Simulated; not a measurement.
**CdS (Hawleyite): converging an optical spectrum**

Aim: the cheapest settings that give the static response of CdS (Hawleyite) within 1 % of the best run.

Method: DFT, PBE, plane-wave PAW, default files, scalar-relativistic, independent-particle optical response without local fields.

**1. The structure**

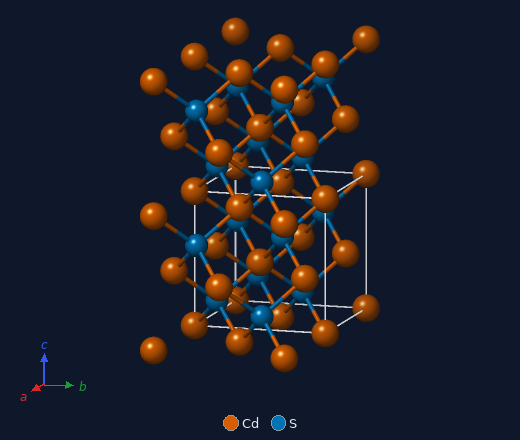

Start, viewed slightly off an axis; cadmium orange, sulfur blue. 2×1×2 cells are drawn. This picture shows the conventional cell, with its axes. Bonds to atoms that aren't drawn are left out. Some periodic images of atoms are drawn too.

Coordinates:

```cif
data_structure
_symmetry_space_group_name_H-M 'P 1'
_symmetry_Int_Tables_number 1
_cell_length_a 4.1246
_cell_length_b 4.1246
_cell_length_c 4.1246
_cell_angle_alpha 60.000
_cell_angle_beta 60.000
_cell_angle_gamma 60.000
_cell_volume 49.62
loop_
_atom_site_label
_atom_site_type_symbol
_atom_site_fract_x
_atom_site_fract_y
_atom_site_fract_z
_atom_site_occupancy
Cd1 Cd 0.00000 0.00000 0.00000 1
S2 S 0.75000 0.75000 0.75000 1
```

**2. Ground state and bands**

The self-consistent density comes first; it also tells whether there is a gap, which decides the occupations and the need for a Drude term.

Input file input.yaml:

```yaml
crystal:
  lattice:
    - [0.0, 2.9165, 2.9165]
    - [2.9165, 0.0, 2.9165]
    - [2.9165, 2.9165, 0.0]
  atoms:
    - { symbol: Cd, position: [0.0, 0.0, 0.0] }
    - { symbol: S, position: [0.75, 0.75, 0.75] }
kpoints:
  mp_grid: { grid: [7, 7, 7] }
  band_path:
    path:
      - [[0.0, 0.0, 0.0], [0.5, 0.0, 0.5], [0.5, 0.25, 0.75], [0.375, 0.375, 0.75], [0.0, 0.0, 0.0], [0.5, 0.5, 0.5], [0.625, 0.25, 0.625], [0.5, 0.25, 0.75], [0.5, 0.5, 0.5], [0.375, 0.375, 0.75]]
      - [[0.625, 0.25, 0.625], [0.5, 0.0, 0.5]]
    npoints: 5
scf:
  occupations: { method: fermi_dirac, width: 0.05 }
  n_extra_bands: 6
hamiltonian:
  xc: pbe
  pseudopotentials: { kind: paw }
output:
  forces: true
  stress: true
  populations: true
  write_bands: true
```

Launch:

```bash
$ dft run input.yaml --threads 4 --pin off --max-ram 8192MiB --backend cpu --events-out ev --progress --plain --runs-dir out
```

The program printed:

```text
[...]
Crystal: 2 atoms, lattice volume = 49.615 Å³
Basis set: ecut = 420 eV, 941 PW (Γ), exchange–correlation on 60×60×60 points (8 copies of the dense FFT grid, shifted against one another)
Bands: 19, of which v1, the nominal top of the filled ones, is band 13 counted from 1 (12 counted from 0)
[...]
Space group: F-43m (ITA 216), of the structure as read, at distance tolerance 3.7e-5 Å
k-points: 20 of 343 (time reversal used)
[...]
preconditioner: auto → none  [insulator: Δε(μ)=1.140 eV  Ē_g=13.978 eV  σ=0.050 eV  W_gap=1.00  n_scr=14 (ndim 8)  ℏωp=22.4 eV  f_vac=0.128  D(μ)=0.00/eV (n_scr^D=0)  ε∞_Penn≈3.6]
[...]
SCF 1 converged in 6 iterations: F = -9157.807298 eV  dr2 = 3.56e-9
[...]
SCF converged after 6 iterations
Free energy (F): -9157.807298 eV
[...]
Fermi energy:    7.516722 eV
[...]
```

The job ended after 1.7 s (4 threads of Intel Xeon Platinum 8175M at 2.50GHz (Skylake/Cascade Lake), shared host; peak memory 0.4 GiB).

There is a gap, 1.15 eV on the path, so no carriers' term is needed. The cell is left with a pressure of 2.8 GPa, as it stands unrelaxed at this level.

**3. Spectrum**

The spectrum is a sum over vertical transitions between filled and empty bands at the fixed density, so many empty bands are needed.

input.yaml, the sections that differ from step 2:

```yaml
kpoints:
  mp_grid: { grid: [7, 7, 7] }
scf:
  occupations: { method: fixed }
output:
  optics:
    e_range: [0, 15]
    de: 0.05
    sigma: 0.15
    nscf_kmesh: { grid: [10, 10, 10] }
    bands: { spectra_wanted_up_to: 15 }
# crystal, hamiltonian: as in step 2
```

The program printed:

```text
[...]
Crystal: 2 atoms, lattice volume = 49.615 Å³
Basis set: ecut = 420 eV, 941 PW (Γ)
Bands: 17, of which v1, the nominal top of the filled ones, is band 13 counted from 1 (12 counted from 0)
[...]
k-points: 20 of 343 (time reversal used)
[...]
SCF 1 converged in 8 iterations: F = -9157.807305 eV  dr2 = 3.30e-13
[...]
SCF converged after 8 iterations
Free energy (F): -9157.807305 eV
[...]
Fermi energy:    6.910637 eV
[...]
(head of the table of spectra)
# eps_inf(xx yy zz) = 6.511059 6.511059 6.511059
# eps_inf_bands = all
# eps_inf_summed_bands(xx yy zz) = 6.377955 6.377955 6.377955
# eps_inf_completed(xx yy zz) = 6.511059 6.511059 6.511059
# k_sum = mesh_cells
# eps2_relative_error = 0.0007
# eps_inf_relative_error = 0.0037
# f_sum_n_eff(xx yy zz) = 11.219674 11.219674 11.219674 of n_electrons = 26.000000
# f_sum_n_eff_momentum_only(xx yy zz) = 10.250829 10.250829 10.250829
# n_bands = 31
# n_bands_set_by = photon_energy
# valid_up_to_ev = 24.041886
# evaluated_top_ev = 129.200000
# all_electron_strengths = true
# band_completion = completed
# lanczos_steps = 8
# wanted_up_to_ev = 15.000000
# change_inside_cells = 0.0005 (estimated)
```

Elapsed: 14 s, on 4 threads; peak memory 0.77 GiB; 44 s of CPU time.

The Im ε, any direction has structure finer than the step of the table below, so its rows give means over 1 eV, whole bins alone (the curve runs from 0 to 15 eV). Peaks (eV: height): 3.9: 5.60, 5.8: 9.81, 7.0: 8.40.

Im ε, any direction against photon energy; means over each step:

```
photon energy (eV)  Im ε, any direction
                 1                0.329
                 2                 1.56
                 3                 2.33
                 4                 4.87
                 5                 4.82
                 6                 8.55
                 7                 7.15
                 8                 6.27
                 9                 2.61
                10                 1.69
                11                 1.70
                12                 1.34
                13                0.943
                14                 1.00
```

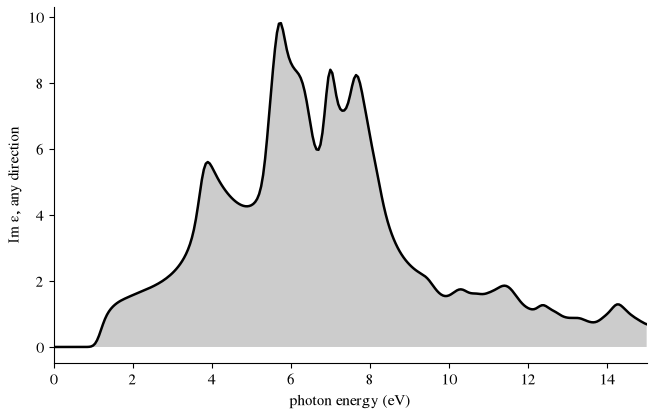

Im ε, any direction, plotted against photon energy.

**4. K-mesh of the sum at mesh points**

A plain sum over mesh points converges slowly, because sharp features of the joint density of states are sampled at few places.

Changes to input.yaml since step 3:

```diff
@@ -20,3 +20,4 @@
     sigma: 0.15
-    nscf_kmesh: { grid: [10, 10, 10] }
+    nscf_kmesh: { grid: [4, 4, 4] }
+    kdotp_interpolation: "off"
     bands: { spectra_wanted_up_to: 15 }
```

The other runs of the series differ from it in this setting alone.

```
k-mesh of the sum at mesh points  electronic dielectric constant ε∞, mean over x, y and z (by symmetry where fewer were run)  against the last (%)  curve against the last (%)   time  memory (GiB)
                           4×4×4                                                                                       11.31                +73.59                        91.5  3.6 s          0.38
                           5×5×5                                                                                       8.753                +34.30                        67.1  3.9 s          0.39
                           7×7×7                                                                                        7.14                 +9.56                        33.1  5.5 s          0.41
                        10×10×10                                                                                       6.644                 +1.94                        16.4  8.8 s          0.45
                        13×13×13                                                                                       6.545                 +0.43                        12.5   13 s          0.52
                        17×17×17                                                                                       6.517                 +0.00                         0.0   22 s          0.66
```

The curve's departure is the area between Im ε of a run and of the last, over the area under the last, as far as both reach. Times are for 4 threads of Intel Xeon Platinum 8175M at 2.50GHz (Skylake/Cascade Lake), shared host.

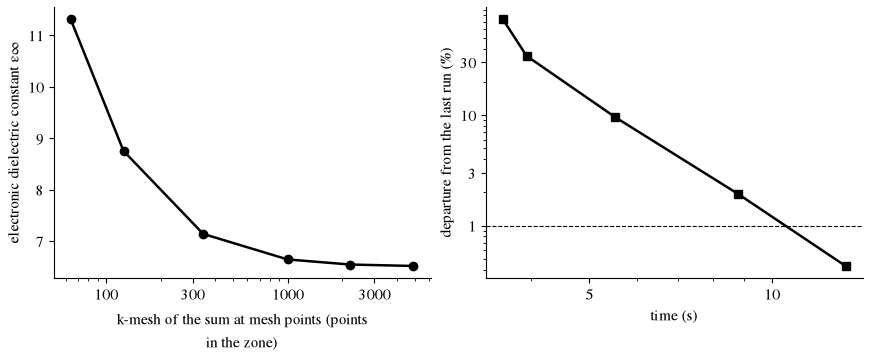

The result against the k-mesh of the sum at mesh points, and its departure from the last run against time; the dashed line marks 1 %.

The Im ε has structure finer than the step of the table below, so its rows give means over 1 eV, whole bins alone (the curve runs from 0 to 15 eV). Peaks (eV: height): 4×4×4 1.1: 31.0, 3.2: 24.1, 3.8: 11.1, 5.0: 11.2, 5.5: 28.6, 7.5: 20.0, 10.3: 4.13; 10×10×10 1.9: 3.45, 3.4: 3.36, 3.9: 7.14, 4.2: 6.95, 5.2: 6.54, 6.0: 10.4, 7.6: 9.32; 17×17×17 3.9: 6.44, 5.8: 9.85, 6.3: 8.73, 7.0: 8.48, 7.7: 8.48.

The runs together. Im ε against photon energy; means over each step:

```
photon energy (eV)    4×4×4  10×10×10  17×17×17
                 1     8.24     0.528     0.343
                 2  0.00411      1.54      1.51
                 3     6.59      2.47      2.40
                 4     3.17      4.88      4.85
                 5     7.11      4.71      4.89
                 6     9.05      8.64      8.53
                 7     6.31      7.04      7.08
                 8     5.31      6.29      6.32
                 9     2.44      2.58      2.58
                10     2.92      1.68      1.66
                11     1.74      1.68      1.70
                12    0.892      1.37      1.35
                13    0.952     0.939     0.932
                14    0.993      1.02      1.01
```

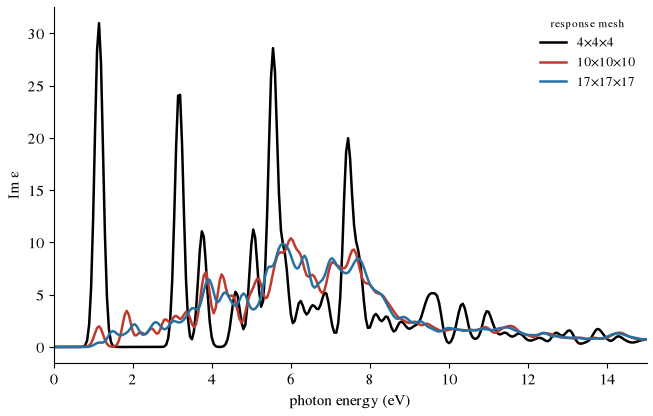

Im ε against photon energy.

From 13×13×13 on, the result stays within 1 % of the last run, at 59 % of its time. The curve still moves by 12 % between the last two runs.

**5. K-mesh with k·p interpolation**

Interpolation inside the mesh's cells should converge on much coarser meshes.

Changes to input.yaml since step 4:

```diff
@@ -21,3 +21,2 @@
     nscf_kmesh: { grid: [4, 4, 4] }
-    kdotp_interpolation: "off"
     bands: { spectra_wanted_up_to: 15 }
```

The other runs of the series differ from it in this setting alone.

```
k-mesh with k·p interpolation  electronic dielectric constant ε∞, mean over x, y and z (by symmetry where fewer were run)  against the last (%)  main peak (eV)  curve against the last (%)   time  memory (GiB)
                        4×4×4                                                                                       6.511                 -0.00            5.73                         0.3  4.7 s          0.61
                        6×6×6                                                                                       6.512                 +0.01            5.73                         0.1  6.8 s          0.65
                        8×8×8                                                                                       6.512                 +0.01            5.73                         0.0   10 s          0.69
                     10×10×10                                                                                       6.511                 +0.00            5.73                         0.0   14 s          0.77
                     14×14×14                                                                                       6.511                 +0.00            5.73                         0.0   22 s          0.91
```

Times are for 4 threads of Intel Xeon Platinum 8175M at 2.50GHz (Skylake/Cascade Lake), shared host.

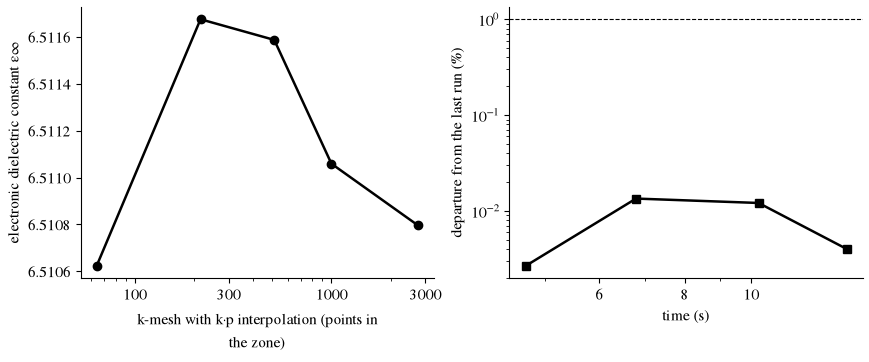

The result against the k-mesh with k·p interpolation, and its departure from the last run against time; the dashed line marks 1 %.

The Im ε has structure finer than the step of the table below, so its rows give means over 1 eV, whole bins alone (the curve runs from 0 to 15 eV). Peaks (eV: height): 4×4×4 3.9: 5.60, 5.8: 9.78, 7.0: 8.40; 8×8×8 3.9: 5.61, 5.8: 9.82, 7.0: 8.40; 14×14×14 3.9: 5.61, 5.8: 9.82, 7.0: 8.40.

The runs together. Table of Im ε by photon energy; means over each step:

```
photon energy (eV)  4×4×4  8×8×8  14×14×14
                 1  0.328  0.329     0.330
                 2   1.56   1.56      1.56
                 3   2.33   2.33      2.33
                 4   4.87   4.87      4.87
                 5   4.82   4.82      4.82
                 6   8.55   8.55      8.55
                 7   7.15   7.15      7.15
                 8   6.28   6.27      6.27
                 9   2.61   2.61      2.61
                10   1.69   1.69      1.69
                11   1.70   1.70      1.70
                12   1.34   1.34      1.34
                13  0.943  0.943     0.943
                14   1.00   1.00      1.00
```

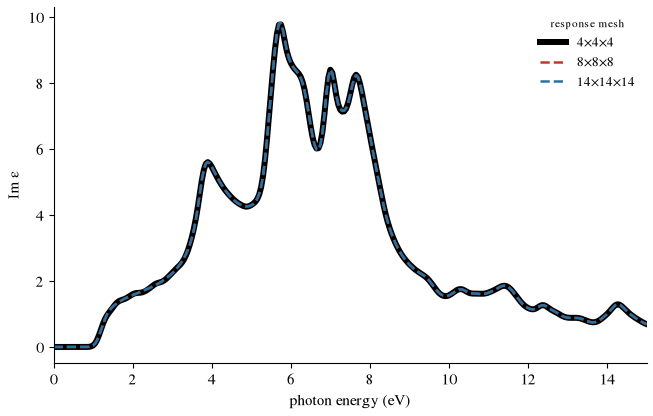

Im ε against photon energy.

Even the cheapest run, 4×4×4, lies within 1 % of the last. The whole curve is within 5 % from 4×4×4 on.

**6. Number of bands**

Each empty band adds transitions at higher energy and a little to the static response.

Changes to input.yaml since step 5:

```diff
@@ -20,3 +20,3 @@
     sigma: 0.15
-    nscf_kmesh: { grid: [4, 4, 4] }
-    bands: { spectra_wanted_up_to: 15 }
+    nscf_kmesh: { grid: [10, 10, 10] }
+    bands: { spectra_wanted_up_to: 6 }
```

The other runs of the series differ from it in this setting alone.

```
number of bands  ε∞ from the summed bands alone  against the last (%)  main peak (eV)  time  memory (GiB)
       20 bands                           6.261                 -3.67            5.73  11 s          0.67
       25 bands                           6.333                 -2.56            5.73  13 s          0.74
       31 bands                           6.378                 -1.87            5.73  14 s          0.77
       46 bands                            6.46                 -0.62            5.73  12 s          0.79
       71 bands                             6.5                 +0.00            5.73  18 s          0.88
```

Times are for 4 threads of Intel Xeon Platinum 8175M at 2.50GHz (Skylake/Cascade Lake), shared host.

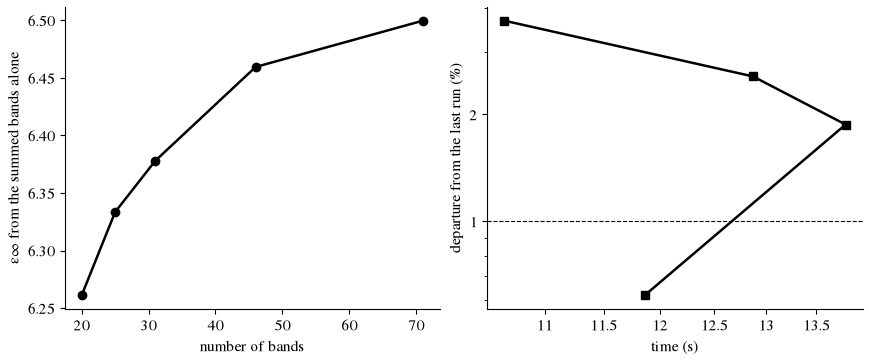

The result against the number of bands, and its departure from the last run against time; the dashed line marks 1 %.

The runs together. Table of Im ε, 20 bands = 31 bands = 71 bands by photon energy; read off at these points:

```
photon energy (eV)  Im ε, 20 bands = 31 bands = 71 bands
              0.50                                     0
              1.00                                0.0436
              1.50                                  1.22
              2.00                                  1.57
              2.50                                  1.83
              3.00                                  2.23
              3.50                                  3.31
              3.90                                  5.61
              4.00                                  5.46
              4.50                                  4.52
              5.00                                  4.29
              5.50                                  7.73
              5.75                                  9.81
              6.00                                  8.62
              6.50                                  6.73
```

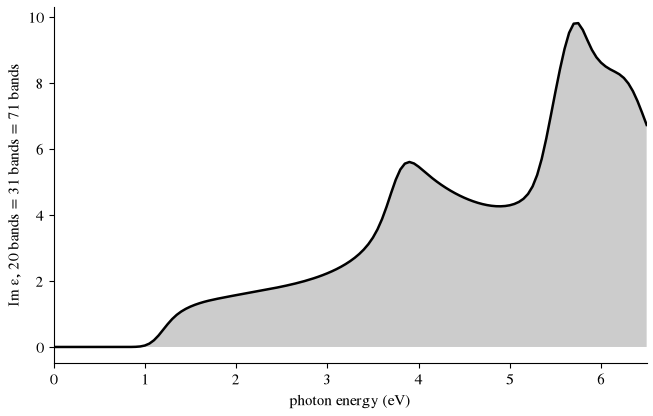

Im ε, 20 bands = 31 bands = 71 bands against photon energy.

From 46 bands on, the result stays within 1 % of the last run, at 68 % of its time. With the program's estimate for the higher bands added, the runs give 6.511 to 6.513, so the estimate removes most of this error.

**7. Basis size**

The basis has to describe filled and empty states alike.

Changes to input.yaml since step 6:

```diff
@@ -15,2 +15,4 @@
   pseudopotentials: { kind: paw }
+basis:
+  ecutwfc: 230.0
 output:
@@ -21,2 +23,2 @@
     nscf_kmesh: { grid: [10, 10, 10] }
-    bands: { spectra_wanted_up_to: 6 }
+    bands: { spectra_wanted_up_to: 15 }
```

The other runs of the series differ from it in this setting alone.

```
basis size  electronic dielectric constant ε∞, mean over x, y and z (by symmetry where fewer were run)  against the last (%)  main peak (eV)  curve against the last (%)   time  memory (GiB)
    230 eV                                                                                       6.378                 -2.03            5.73                         5.1  7.2 s          0.69
    290 eV                                                                                       6.483                 -0.40            5.73                         0.9  7.3 s          0.72
    360 eV                                                                                       6.511                 +0.02            5.73                         0.1   10 s          0.73
    420 eV                                                                                       6.511                 +0.02            5.73                         0.0   14 s          0.77
    520 eV                                                                                        6.51                 +0.00            5.73                         0.0   14 s          0.75
    670 eV                                                                                        6.51                 +0.00            5.73                         0.0   15 s           0.8
```

Times are for 4 threads of Intel Xeon Platinum 8175M at 2.50GHz (Skylake/Cascade Lake), shared host.

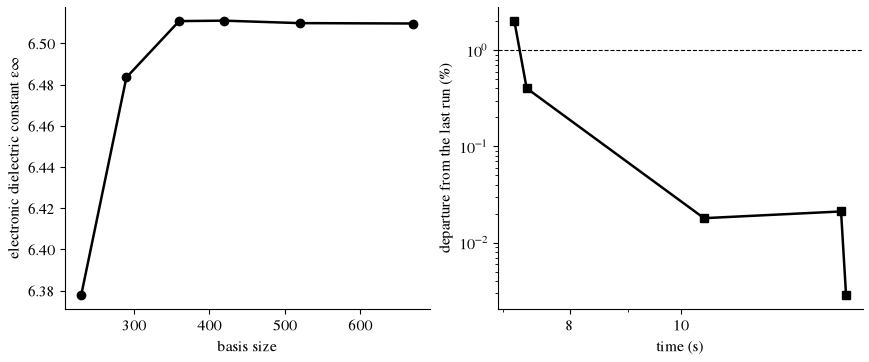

The result against the basis size, and its departure from the last run against time; the dashed line marks 1 %.

From 290 eV on, the result stays within 1 % of the last run, at 49 % of its time. The whole curve is within 5 % from 290 eV on.

**8. K-mesh of the static perturbation run**

This series holds local fields and the functional's kernel, unlike the sums above. Perturbation theory needs no empty bands, but the field response converges with the mesh more slowly than the energy.

input.yaml, the sections that differ from step 7:

```yaml
kpoints:
  mp_grid: { grid: [4, 4, 4] }
dielectric:
  field_mesh: kpoints
# crystal, scf, hamiltonian: as in step 7
# basis: removed
# output: removed
```

The other runs of the series differ from it in this setting alone.

```
k-mesh of the static perturbation run  electronic dielectric constant ε∞, mean over x, y and z (by symmetry where fewer were run)  against the last (%)   time  memory (GiB)
                                4×4×4                                                                                        5.61                 -7.77  1.9 s           0.4
                                5×5×5                                                                                       5.813                 -4.43  2.5 s          0.42
                                7×7×7                                                                                       6.007                 -1.24  5.8 s          0.51
                                9×9×9                                                                                       6.083                 +0.00   10 s          0.63
```

Times are for 4 threads of Intel Xeon Platinum 8175M at 2.50GHz (Skylake/Cascade Lake), shared host.

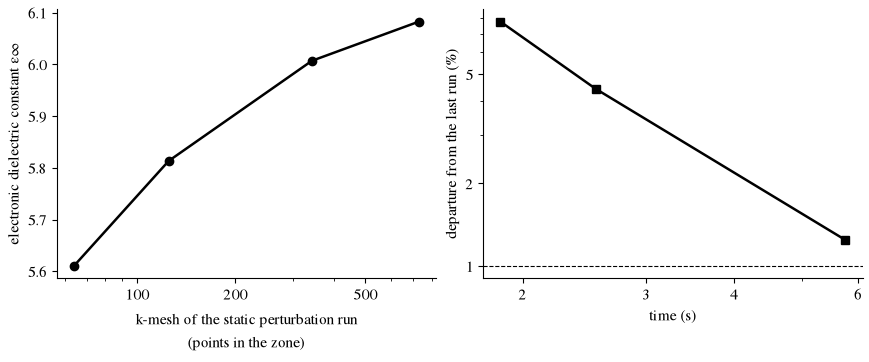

The result against the k-mesh of the static perturbation run, and its departure from the last run against time; the dashed line marks 1 %.

The last two runs still differ by 1.2 %, so the k-mesh of the static perturbation run isn't converged to 1 % within this series.

**9. Outcome**

```yaml
k_mesh_of_the_sum_at_mesh_points: 13×13×13 (6.545, 13 s)
k_mesh_with_k_p_interpolation: 4×4×4 (6.511, 4.7 s)
number_of_bands: 46 bands (6.460, 12 s)
basis_size: 290 eV (6.483, 7.3 s)
k_mesh_of_the_static_perturbation_run: not converged (6.083, 10 s)
```

What this shows: Settings that hold the static response within 1 %: k-mesh of the sum at mesh points: 13×13×13; number of bands (summed bands alone): 46 bands; basis size: 290 eV; k-mesh with k·p interpolation: 4×4×4. Not converged here: k-mesh of the static perturbation run. The static response is most sensitive to the k-mesh of the sum at mesh points, where the cheapest run is off by 73.6 %. For the whole curve within 5 %: k-mesh with k·p interpolation: 4×4×4; basis size: 290 eV. Converging each setting alone doesn't prove that they hold together. Convergence concerns the numerics only. In the base spectrum excitons and phonon-assisted transitions are missing, and so are local fields; PBE gaps are as a rule too small, which pulls the onset down and ε∞ up. In the base run ε includes the program's bounded estimate of what the bands above those summed add.

[Logs are printed without paths, hosts, clocks, repeated set-up lines and the standing remarks that a program may print on its own settings, such as how far it seeks lower states.]

[Hosts, paths, dates, database ids (printed as entryN), source tags and the programs' standing remarks are cut or masked in the printed files.]
